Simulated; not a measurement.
# Magnetic state of CeTiGe3 from several starts, part 2 of 3

Aim: find out whether CeTiGe3 carries moments, and which collinear order costs least.

Plane-wave spin-polarised DFT; first run at PBE with U = 6 eV on Ce f; each input names its own settings.

So far, largest site moment (μB): step 2 (start 1: ferro ++) 0.988.

In doubt: a part-filled 4f shell, where there is one, can sit in one of many states, so energies may not be the lowest and differences between runs may mislead.

## (3) Run 2 (antiferro +−)

Level of this step: PBE with U = 6 eV on Ce f; plane-wave spin-polarised DFT, collinear, default PAW files, self-consistent single point.

Now an order with opposed moments, at the same cutoff and smearing.

To compare like with like, the orbital state of the lowest run so far is carried over.

Contents of input.yaml:

```yaml
crystal:
  lattice:
    - [6.2496957815, 0.0, 0.0]
    - [-3.1248478908, 5.4123953127, 0.0]
    - [0.0, 0.0, 5.8854743101]
  atoms:
    - { symbol: Ce, position: [0.33333333, 0.66666667, 0.25], spin: 1.0 }
    - { symbol: Ce, position: [0.66666667, 0.33333333, 0.75], spin: -1.0 }
    - { symbol: Ti, position: [0.0, 0.0, 0.5] }
    - { symbol: Ti, position: [0.0, 0.0, 0.0] }
    - { symbol: Ge, position: [0.19789476, 0.39578952, 0.75] }
    - { symbol: Ge, position: [0.80210524, 0.60421048, 0.25] }
    - { symbol: Ge, position: [0.60421048, 0.80210524, 0.75] }
    - { symbol: Ge, position: [0.39578952, 0.19789476, 0.25] }
    - { symbol: Ge, position: [0.19789476, 0.80210524, 0.75] }
    - { symbol: Ge, position: [0.80210524, 0.19789476, 0.25] }
magnetization:
  spin_polarized: true
kpoints:
  mp_grid: { grid: [6, 6, 6] }
hamiltonian:
  xc: pbe
  hubbard:
    occupation_matrices:
      a0_more:
        matrix:
          - [0.5584, 0.0, 0.0, 0.0, 0.0, 0.4879, 0.0]
          - [0.0, 0.009, 0.0, 0.0002, 0.0, 0.0, 0.0]
          - [0.0, 0.0, 0.009, 0.0, -0.0002, 0.0, 0.0]
          - [0.0, 0.0002, 0.0, 0.0056, 0.0, 0.0, 0.0]
          - [0.0, 0.0, -0.0002, 0.0, 0.0056, 0.0, 0.0]
          - [0.4879, 0.0, 0.0, 0.0, 0.0, 0.4406, 0.0]
          - [0.0, 0.0, 0.0, 0.0, 0.0, 0.0, 0.0064]
      a0_less:
        matrix:
          - [0.0046, 0.0, 0.0, 0.0, 0.0, -0.0006, 0.0]
          - [0.0, 0.0083, 0.0, 0.0001, 0.0, 0.0, 0.0]
          - [0.0, 0.0, 0.0083, 0.0, -0.0001, 0.0, 0.0]
          - [0.0, 0.0001, 0.0, 0.0049, 0.0, 0.0, 0.0]
          - [0.0, 0.0, -0.0001, 0.0, 0.0049, 0.0, 0.0]
          - [-0.0006, 0.0, 0.0, 0.0, 0.0, 0.0078, 0.0]
          - [0.0, 0.0, 0.0, 0.0, 0.0, 0.0, 0.0059]
      a1_more:
        matrix:
          - [0.5584, 0.0, 0.0, 0.0, 0.0, 0.4879, 0.0]
          - [0.0, 0.009, 0.0, 0.0002, 0.0, 0.0, 0.0]
          - [0.0, 0.0, 0.009, 0.0, -0.0002, 0.0, 0.0]
          - [0.0, 0.0002, 0.0, 0.0056, 0.0, 0.0, 0.0]
          - [0.0, 0.0, -0.0002, 0.0, 0.0056, 0.0, 0.0]
          - [0.4879, 0.0, 0.0, 0.0, 0.0, 0.4406, 0.0]
          - [0.0, 0.0, 0.0, 0.0, 0.0, 0.0, 0.0064]
      a1_less:
        matrix:
          - [0.0046, 0.0, 0.0, 0.0, 0.0, -0.0006, 0.0]
          - [0.0, 0.0083, 0.0, 0.0001, 0.0, 0.0, 0.0]
          - [0.0, 0.0, 0.0083, 0.0, -0.0001, 0.0, 0.0]
          - [0.0, 0.0001, 0.0, 0.0049, 0.0, 0.0, 0.0]
          - [0.0, 0.0, -0.0001, 0.0, 0.0049, 0.0, 0.0]
          - [-0.0006, 0.0, 0.0, 0.0, 0.0, 0.0078, 0.0]
          - [0.0, 0.0, 0.0, 0.0, 0.0, 0.0, 0.0059]
    sites:
      - { site: 0, l: f, u_eff: 6.0, starting_ns: [{ spin: up, occupation_matrix: a0_more }, { spin: down, occupation_matrix: a0_less }] }
      - { site: 1, l: f, u_eff: 6.0, starting_ns: [{ spin: up, occupation_matrix: a1_less }, { spin: down, occupation_matrix: a1_more }] }
scf:
  occupations: { method: fermi_dirac, width: 0.15 }
  lower_state_search: "off"
checkpoint:
  write: ground.run
  compress: false
  write_wavefunctions: false
  write_every: 100000
```

Run with:

```
$ dft run input.yaml --threads 8 --pin off --max-ram 15360MiB --backend cpu --events-out ev --progress --plain --runs-dir out
```

Numbers of over 12 decimals in the logs are rounded to 6 here.

The program printed:

```text
Warning: crystal.symmetry: narrowed to the stabiliser of the occupation matrices — unitary ops 12 → 6, anti-unitary 12 → 6; lowered by the specified shells (site 0, l: f), (site 1, l: f); largest admitted image defect 1.4e-11, smallest excluded 9.8e-1 — at a splitting's scale: the group the occupation matrices' own texture admits
[...]
band count auto-derived: 85, from the close of a first SCF at 81 (N_el = 132.0; filled up to band 66; 81 by the electrons, moments and atoms)
[...]
Crystal: 10 atoms, lattice volume = 199.081 Å³
Basis set: ecut = 420 eV, 3895 PW (Γ)
Bands: 81, of which v1, the nominal top of the filled ones, is band 66 counted from 1 (65 counted from 0)
Symmetry: 6 space group operations
k-points: 34 of 216 (time reversal used)
[...]
Starting moments: Σ|m| = 2 μB on 2 of 10 sites
[...]
SCF iter   1: F=—  HF=-43928.054099 eV  |F-HF|=—  |Δ(HF+E_count)|=         —  Δρ=6.25e-2 (↑6.25e-2 ↓6.25e-2)  dr2=2.45e1  dr2_m=6.00e-1  M=-0.000 μB ∫|m|=0.805 μB  β_m=0.30  ethr=3.10e-3  ⟨swp⟩=7.3  Hψ=24455  notcnv=0
[...]
SCF iter   4: F=—  HF=-43925.484428 eV  |F-HF|=—  |Δ(HF+E_count)|=   1.24e-1  Δρ=6.91e-3 (↑6.91e-3 ↓6.91e-3)  dr2=4.08e-1  dr2_m=6.75e-4  M=0.000 μB ∫|m|=2.163 μB  β_m=0.30  ethr=8.95e-4  ⟨swp⟩=8.2  Hψ=13892  notcnv=0  defer=20
[...]
spin-set hold released at iteration 4 (site moments contracting): the magnetisation degrees of freedom join the quasi-Newton model from the next iteration; the mixer history was flushed
SCF iter   5: F=—  HF=-43925.530546 eV  |F-HF|=—  |Δ(HF+E_count)|=   4.61e-2  Δρ=5.02e-3 (↑5.02e-3 ↓5.02e-3)  dr2=1.82e-1  dr2_m=4.92e-4  M=0.000 μB ∫|m|=2.163 μB  β_m=0.65  ethr=3.09e-4  ⟨swp⟩=5.1  Hψ=7737  notcnv=0  defer=29
[...]
SCF iter  14: F=-43925.577605 eV  HF=-43925.577605 eV  |F-HF|=2.68e-8  |Δ(HF+E_count)|=   2.80e-7  Δρ=2.07e-6 (↑2.05e-6 ↓2.07e-6)  dr2=2.09e-8  dr2_m=3.40e-9  M=0.000 μB ∫|m|=2.166 μB  ethr=1.87e-11  ⟨swp⟩=5.6  Hψ=18359  notcnv=0
SCF 1, on 81 bands, converged in 14 iterations: F = -43925.577605 eV; the run's SCF on all bands comes behind
[...]
The result of the SCF on 81 bands, without forces or a stress, told ahead of the SCF on all bands, whose result is the run's:
SCF converged after 14 iterations
Magnetization: 0.0000 μB (66.0000 up, 66.0000 down)
Absolute magnetization: 2.1321 μB (∫|ρ↑−ρ↓|, with the PAW one-centre terms)
[...]
Per-site moments (μB) at R_I (Å): [(0.989098, 1.296520), (-0.989098, 1.296520), (7.277995569051292e-8, 1.072009), (7.277995554316299e-8, 1.072009), (0.000962052, 1.047482), (-0.000962056, 1.047482), (0.000962052, 1.047482), (-0.000962056, 1.047482), (0.000962052, 1.047482), (-0.000962056, 1.047482)]
Free energy (F): -43925.577605 eV
[...]
Internal energy: -43925.343074 eV  (E = F + TS)
E sigma→0 (E₀):  -43925.460340 eV
Entropy (-TS):   -0.234531 eV (-23.453 meV/atom)
Fermi energy:    13.049651 eV
[...]
--- Specified on-site occupations, and those of the state reported ---
  electrons in the specified blocks: 2.1586 specified, 2.1583 found
  site 1 (l=f) ↓: largest change of an orbital's occupation 0.0001; electrons 1.0346 specified, 1.0346 found; spectral distance 0.0001
  site 0 (l=f) ↑: largest change of an orbital's occupation 0.0001; electrons 1.0346 specified, 1.0346 found; spectral distance 0.0001
[...]
--- Band table (eV; the first three rows and the last of 68) ---
  k-point 0 ↑: bands = [... 62 lower, 11.7176, 11.7176, 12.5035, 13.1762, 13.3495, 13.3495, 14.5003, 14.5003, ... 11 higher]
  k-point 1 ↑: bands = [... 62 lower, 11.8954, 11.9011, 12.0202, 12.9254, 13.4677, 13.4815, 14.3825, 14.3914, ... 11 higher]
  k-point 2 ↑: bands = [... 62 lower, 12.2033, 12.4946, 12.5021, 13.2476, 13.7951, 13.8148, 14.2815, 14.2817, ... 11 higher]
  k-point 33 ↓: bands = [... 62 lower, 11.7945, 11.8400, 12.0649, 12.9870, 12.9905, 13.8734, 13.8943, 14.7177, ... 11 higher]
Bands: 85, of which v1, the nominal top of the filled ones, is band 66 counted from 1 (65 counted from 0)
[...]
Starting moments: Σ|m| = 2 μB on 2 of 10 sites; this step starts from the density that it was given
iter 1 solved again at ethr=1.15e-8 eV; its pass at ethr=3.10e-3 eV (dr2=1.52e-5 eV) is discarded
[...]
SCF iter   2: F=-43925.577605 eV  HF=-43925.577605 eV  |F-HF|=3.27e-8  |Δ(HF+E_count)|=   2.05e-8  Δρ=1.83e-6 (↑1.81e-6 ↓1.83e-6)  dr2=9.96e-9  dr2_m=3.13e-9  M=0.000 μB ∫|m|=2.166 μB  ethr=1.60e-11  ⟨swp⟩=9.8  Hψ=23177  notcnv=0
SCF 2 converged in 2 iterations: F = -43925.577605 eV  dr2 = 9.96e-9
SCF converged after 16 iterations (14 of them on 81 bands)
Magnetization: 0.0000 μB (66.0000 up, 66.0000 down)
Absolute magnetization: 2.1321 μB (∫|ρ↑−ρ↓|, with the PAW one-centre terms)
[...]
Per-site moments (μB) at R_I (Å): [(0.989099, 1.296520), (-0.989099, 1.296520), (6.429369518607805e-8, 1.072009), (6.429369523205068e-8, 1.072009), (0.000962012, 1.047482), (-0.000962018, 1.047482), (0.000962012, 1.047482), (-0.000962018, 1.047482), (0.000962012, 1.047482), (-0.000962018, 1.047482)]
Free energy (F): -43925.577605 eV
[...]
Internal energy: -43925.343074 eV  (E = F + TS)
E sigma→0 (E₀):  -43925.460340 eV
Entropy (-TS):   -0.234531 eV (-23.453 meV/atom)
Fermi energy:    13.049659 eV
[...]
--- Specified on-site occupations, and those of the state reported ---
  electrons in the specified blocks: 2.1586 specified, 2.1583 found
[...]
--- Band table (eV; the first three rows and the last of 68) ---
  k-point 0 ↑: bands = [... 62 lower, 11.7176, 11.7176, 12.5035, 13.1762, 13.3496, 13.3496, 14.5004, 14.5004, ... 15 higher]
  k-point 1 ↑: bands = [... 62 lower, 11.8954, 11.9011, 12.0202, 12.9254, 13.4678, 13.4815, 14.3825, 14.3914, ... 15 higher]
  k-point 2 ↑: bands = [... 62 lower, 12.2033, 12.4946, 12.5021, 13.2476, 13.7951, 13.8148, 14.2815, 14.2817, ... 15 higher]
  k-point 33 ↓: bands = [... 62 lower, 11.7945, 11.8400, 12.0649, 12.9870, 12.9905, 13.8734, 13.8943, 14.7177, ... 15 higher]
Occupation matrices written to <dir>
```

Elapsed: 54 s, on 8 threads of Arm Neoverse V1, shared host; peak memory 1.7 GiB.

Site moment by atom:

```csv
atom,site moment (μB)
Ce1,0.989
Ce2,-0.989
Ti3,0.000
Ti4,0.000
Ge5,0.001
Ge6,-0.001
Ge7,0.001
Ge8,-0.001
Ge9,0.001
Ge10,-0.001
```

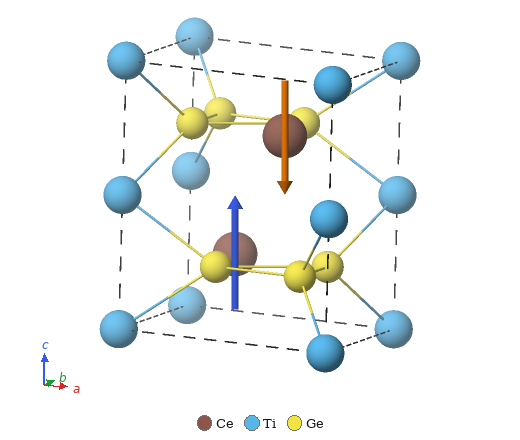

Site moment as arrows, the longest 0.989 μB. Up and down stand for the sign. Arrows give size and sign along the axis of quantisation, drawn up and down the page. The two directions have two colours. Bonds to atoms that aren't drawn are left out. Some periodic images of atoms are drawn too.

The run ends antiferromagnetic, with moments up to 0.989 μB.

## (4) Order 3, typed as antiferro q=(0,1/2,0) +−−+

Wavevectors q are in fractions of the reciprocal vectors of the first cell as typed.

To compare like with like, the orbital state of the lowest run so far is carried over.

This order needs a doubled cell of 20 atoms.

input.yaml: that of step 3 with these lines changed.

```diff
@@ -3,15 +3,25 @@
     - [6.2496957815, 0.0, 0.0]
-    - [-3.1248478908, 5.4123953127, 0.0]
+    - [-6.2496957816, 10.8247906254, 0.0]
     - [0.0, 0.0, 5.8854743101]
   atoms:
-    - { symbol: Ce, position: [0.33333333, 0.66666667, 0.25], spin: 1.0 }
-    - { symbol: Ce, position: [0.66666667, 0.33333333, 0.75], spin: -1.0 }
+    - { symbol: Ce, position: [0.33333333, 0.333333335, 0.25], spin: 1.0 }
+    - { symbol: Ce, position: [0.33333333, 0.833333335, 0.25], spin: -1.0 }
+    - { symbol: Ce, position: [0.66666667, 0.166666665, 0.75], spin: -1.0 }
+    - { symbol: Ce, position: [0.66666667, 0.666666665, 0.75], spin: 1.0 }
     - { symbol: Ti, position: [0.0, 0.0, 0.5] }
+    - { symbol: Ti, position: [0.0, 0.5, 0.5] }
     - { symbol: Ti, position: [0.0, 0.0, 0.0] }
-    - { symbol: Ge, position: [0.19789476, 0.39578952, 0.75] }
-    - { symbol: Ge, position: [0.80210524, 0.60421048, 0.25] }
-    - { symbol: Ge, position: [0.60421048, 0.80210524, 0.75] }
-    - { symbol: Ge, position: [0.39578952, 0.19789476, 0.25] }
-    - { symbol: Ge, position: [0.19789476, 0.80210524, 0.75] }
-    - { symbol: Ge, position: [0.80210524, 0.19789476, 0.25] }
+    - { symbol: Ti, position: [0.0, 0.5, 0.0] }
+    - { symbol: Ge, position: [0.19789476, 0.19789476, 0.75] }
+    - { symbol: Ge, position: [0.19789476, 0.69789476, 0.75] }
+    - { symbol: Ge, position: [0.80210524, 0.30210524, 0.25] }
+    - { symbol: Ge, position: [0.80210524, 0.80210524, 0.25] }
+    - { symbol: Ge, position: [0.60421048, 0.40105262, 0.75] }
+    - { symbol: Ge, position: [0.60421048, 0.90105262, 0.75] }
+    - { symbol: Ge, position: [0.39578952, 0.09894738, 0.25] }
+    - { symbol: Ge, position: [0.39578952, 0.59894738, 0.25] }
+    - { symbol: Ge, position: [0.19789476, 0.40105262, 0.75] }
+    - { symbol: Ge, position: [0.19789476, 0.90105262, 0.75] }
+    - { symbol: Ge, position: [0.80210524, 0.09894738, 0.25] }
+    - { symbol: Ge, position: [0.80210524, 0.59894738, 0.25] }
 magnetization:
@@ -19,3 +29,3 @@
 kpoints:
-  mp_grid: { grid: [6, 6, 6] }
+  mp_grid: { grid: [6, 3, 6] }
 hamiltonian:
@@ -62,3 +72,5 @@
       - { site: 0, l: f, u_eff: 6.0, starting_ns: [{ spin: up, occupation_matrix: a0_more }, { spin: down, occupation_matrix: a0_less }] }
-      - { site: 1, l: f, u_eff: 6.0, starting_ns: [{ spin: up, occupation_matrix: a1_less }, { spin: down, occupation_matrix: a1_more }] }
+      - { site: 1, l: f, u_eff: 6.0, starting_ns: [{ spin: up, occupation_matrix: a0_less }, { spin: down, occupation_matrix: a0_more }] }
+      - { site: 2, l: f, u_eff: 6.0, starting_ns: [{ spin: up, occupation_matrix: a1_less }, { spin: down, occupation_matrix: a1_more }] }
+      - { site: 3, l: f, u_eff: 6.0, starting_ns: [{ spin: up, occupation_matrix: a1_more }, { spin: down, occupation_matrix: a1_less }] }
 scf:
```

The program printed:

```text
[...]
Crystal: 20 atoms, lattice volume = 398.162 Å³
Basis set: ecut = 420 eV, 7775 PW (Γ)
Bands: 161, of which v1, the nominal top of the filled ones, is band 132 counted from 1 (131 counted from 0)
Symmetry: 4 space group operations
k-points: 40 of 108
[...]
Starting moments: Σ|m| = 4 μB on 4 of 20 sites
[...]
k-point 1 ↑: bands = [... 128 lower, 12.0880, 12.1242, 12.1260, 12.9256, 13.3469, 13.4746, 13.4747, 14.1726, ... 32 higher]
  k-point 2 ↑: bands = [... 128 lower, 12.4981, 12.4984, 12.6153, 13.1170, 13.2480, 13.4902, 13.8036, 13.8052, ... 32 higher]
  k-point 39 ↓: bands = [... 128 lower, 12.1672, 12.1672, 12.7988, 12.7988, 12.8129, 12.8129, 13.5646, 13.5646, ... 32 higher]
Occupation matrices written to <dir>
[key lines of the parts left out:]
SCF converged after 17 iterations (15 of them on 161 bands)
Magnetization: 0.0000 μB (132.0000 up, 132.0000 down)
Free energy (F): -87851.155990 eV
Fermi energy:    13.049709 eV
```

It took 1.7 min on 8 threads; peak memory 6 GiB; 14 min of CPU time.

Site moment by atom:

| atom | site moment (μB) |
| --- | --- |
| Ce1 | 0.991 |
| Ce2 | -0.991 |
| Ce3 | -0.991 |
| Ce4 | 0.991 |
| Ti5 | -0.003 |
| Ti6 | 0.003 |
| Ti7 | -0.003 |
| Ti8 | 0.003 |
| Ge9 | 0.000 |
| Ge10 | 0.000 |
| Ge11 | 0.000 |
| Ge12 | 0.000 |
| Ge13 | -0.001 |
| Ge14 | 0.001 |
| Ge15 | 0.001 |
| Ge16 | -0.001 |
| Ge17 | -0.001 |
| Ge18 | 0.001 |
| Ge19 | 0.001 |
| Ge20 | -0.001 |

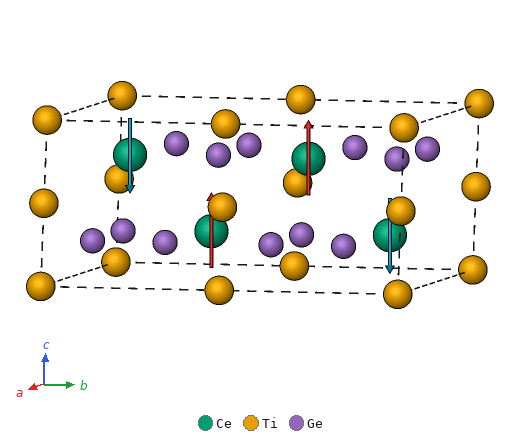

Site moment as arrows, the longest 0.991 μB. Up and down stand for the sign. Arrows give size and sign along the axis of quantisation, drawn up and down the page. The two directions have two colours. Some periodic images of atoms are drawn too.

The run ends antiferromagnetic, with moments up to 0.991 μB.

## (5) Start 4: antiferro q=(0,1/2,1/2) +−+−

A self-consistent run from these starting moments shows which magnetic state they lead to.

The shells start from the occupation matrices of the lowest run so far, in the hope that the orders share one orbital state.

This order needs a doubled cell of 20 atoms.

This run holds the same structure in another cell (c 5.885 → 8.585 Å, α 90.0 → 43.3°, β 90.0 → 111.3°).

Contents of input.yaml:

```yaml
crystal:
  lattice:
    - [6.2496957815, 0.0, 0.0]
    - [-6.2496957816, 10.8247906254, 0.0]
    - [-3.1248478908, 5.4123953127, 5.8854743101]
  atoms:
    - { symbol: Ce, position: [0.33333333, 0.208333335, 0.25], spin: 1.0 }
    - { symbol: Ce, position: [0.33333333, 0.708333335, 0.25], spin: -1.0 }
    - { symbol: Ce, position: [0.66666667, 0.791666665, 0.75], spin: 1.0 }
    - { symbol: Ce, position: [0.66666667, 0.291666665, 0.75], spin: -1.0 }
    - { symbol: Ti, position: [0.0, 0.75, 0.5] }
    - { symbol: Ti, position: [0.0, 0.25, 0.5] }
    - { symbol: Ti, position: [0.0, 0.0, 0.0] }
    - { symbol: Ti, position: [0.0, 0.5, 0.0] }
    - { symbol: Ge, position: [0.19789476, 0.82289476, 0.75] }
    - { symbol: Ge, position: [0.19789476, 0.32289476, 0.75] }
    - { symbol: Ge, position: [0.80210524, 0.17710524, 0.25] }
    - { symbol: Ge, position: [0.80210524, 0.67710524, 0.25] }
    - { symbol: Ge, position: [0.60421048, 0.02605262, 0.75] }
    - { symbol: Ge, position: [0.60421048, 0.52605262, 0.75] }
    - { symbol: Ge, position: [0.39578952, 0.97394738, 0.25] }
    - { symbol: Ge, position: [0.39578952, 0.47394738, 0.25] }
    - { symbol: Ge, position: [0.19789476, 0.02605262, 0.75] }
    - { symbol: Ge, position: [0.19789476, 0.52605262, 0.75] }
    - { symbol: Ge, position: [0.80210524, 0.97394738, 0.25] }
    - { symbol: Ge, position: [0.80210524, 0.47394738, 0.25] }
magnetization:
  spin_polarized: true
kpoints:
  mp_grid: { grid: [6, 3, 6] }
hamiltonian:
  xc: pbe
  hubbard:
    occupation_matrices:
      a0_more:
        matrix:
          - [0.5582, 0.0002, 0.0, -0.0001, 0.0, 0.4879, 0.0]
          - [0.0002, 0.009, 0.0, 0.0003, 0.0, 0.0002, 0.0]
          - [0.0, 0.0, 0.009, 0.0, -0.0002, 0.0, 0.0]
          - [-0.0001, 0.0003, 0.0, 0.0056, 0.0, 0.0, 0.0]
          - [0.0, 0.0, -0.0002, 0.0, 0.0056, 0.0, 0.0]
          - [0.4879, 0.0002, 0.0, 0.0, 0.0, 0.4408, 0.0]
          - [0.0, 0.0, 0.0, 0.0, 0.0, 0.0, 0.0065]
      a0_less:
        matrix:
          - [0.0045, 0.0, 0.0, 0.0, 0.0, -0.0007, 0.0]
          - [0.0, 0.0083, 0.0, 0.0001, 0.0, 0.0, 0.0]
          - [0.0, 0.0, 0.0083, 0.0, -0.0001, 0.0, 0.0]
          - [0.0, 0.0001, 0.0, 0.0049, 0.0, 0.0, 0.0]
          - [0.0, 0.0, -0.0001, 0.0, 0.0049, 0.0, 0.0]
          - [-0.0007, 0.0, 0.0, 0.0, 0.0, 0.0078, 0.0]
          - [0.0, 0.0, 0.0, 0.0, 0.0, 0.0, 0.0059]
      a1_more:
        matrix:
          - [0.5582, 0.0002, 0.0, -0.0001, 0.0, 0.4879, 0.0]
          - [0.0002, 0.009, 0.0, 0.0003, 0.0, 0.0002, 0.0]
          - [0.0, 0.0, 0.009, 0.0, -0.0002, 0.0, 0.0]
          - [-0.0001, 0.0003, 0.0, 0.0056, 0.0, 0.0, 0.0]
          - [0.0, 0.0, -0.0002, 0.0, 0.0056, 0.0, 0.0]
          - [0.4879, 0.0002, 0.0, 0.0, 0.0, 0.4408, 0.0]
          - [0.0, 0.0, 0.0, 0.0, 0.0, 0.0, 0.0065]
      a1_less:
        matrix:
          - [0.0045, 0.0, 0.0, 0.0, 0.0, -0.0007, 0.0]
          - [0.0, 0.0083, 0.0, 0.0001, 0.0, 0.0, 0.0]
          - [0.0, 0.0, 0.0083, 0.0, -0.0001, 0.0, 0.0]
          - [0.0, 0.0001, 0.0, 0.0049, 0.0, 0.0, 0.0]
          - [0.0, 0.0, -0.0001, 0.0, 0.0049, 0.0, 0.0]
          - [-0.0007, 0.0, 0.0, 0.0, 0.0, 0.0078, 0.0]
          - [0.0, 0.0, 0.0, 0.0, 0.0, 0.0, 0.0059]
    sites:
      - { site: 0, l: f, u_eff: 6.0, starting_ns: [{ spin: up, occupation_matrix: a0_more }, { spin: down, occupation_matrix: a0_less }] }
      - { site: 1, l: f, u_eff: 6.0, starting_ns: [{ spin: up, occupation_matrix: a0_less }, { spin: down, occupation_matrix: a0_more }] }
      - { site: 2, l: f, u_eff: 6.0, starting_ns: [{ spin: up, occupation_matrix: a1_more }, { spin: down, occupation_matrix: a1_less }] }
      - { site: 3, l: f, u_eff: 6.0, starting_ns: [{ spin: up, occupation_matrix: a1_less }, { spin: down, occupation_matrix: a1_more }] }
scf:
  occupations: { method: fermi_dirac, width: 0.15 }
  lower_state_search: "off"
checkpoint:
  write: ground.run
  compress: false
  write_wavefunctions: false
  write_every: 100000
```

The program printed:

```text
[...]
Crystal: 20 atoms, lattice volume = 398.162 Å³
Basis set: ecut = 420 eV, 7791 PW (Γ)
Bands: 161, of which v1, the nominal top of the filled ones, is band 132 counted from 1 (131 counted from 0)
Symmetry: 2 space group operations
k-points: 56 of 108
[...]
Starting moments: Σ|m| = 4 μB on 4 of 20 sites
[...]
k-point 1 ↑: bands = [... 128 lower, 12.0081, 12.0262, 12.6150, 12.9252, 13.1174, 13.4738, 13.4747, 13.4916, ... 32 higher]
  k-point 2 ↑: bands = [... 128 lower, 12.1978, 12.4983, 12.4984, 13.2477, 13.3469, 13.8051, 13.8052, 14.1711, ... 32 higher]
  k-point 55 ↓: bands = [... 128 lower, 12.0282, 12.1603, 12.3928, 12.4717, 13.1578, 13.4386, 13.7511, 13.8480, ... 32 higher]
Occupation matrices written to <dir>
[key lines of the parts left out:]
SCF converged after 18 iterations (16 of them on 161 bands)
Magnetization: 0.0000 μB (132.0000 up, 132.0000 down)
Free energy (F): -87851.157051 eV
Fermi energy:    13.049672 eV
```

Elapsed: 2.3 min, on 8 threads; peak memory 7.4 GiB.

The run ends antiferromagnetic, with moments up to 0.993 μB, 0.0554 meV an atom below the first run in free energy.

(Part 2 of 3 ends here.)

[Logs and program files are shortened in this print: banners, set-up blocks, solver, clock and traceback lines can be left out without a mark of their own.]

[Logs are printed without paths, hosts, clocks, repeated set-up lines and the standing remarks that a program may print on its own settings, such as how far it seeks lower states.]

[Hosts, paths, dates, database ids (printed as entryN), source tags and the programs' standing remarks are cut or masked in the printed files.]

[Where a cell is said to come from a database of computed structures, the database is the Materials Project.]
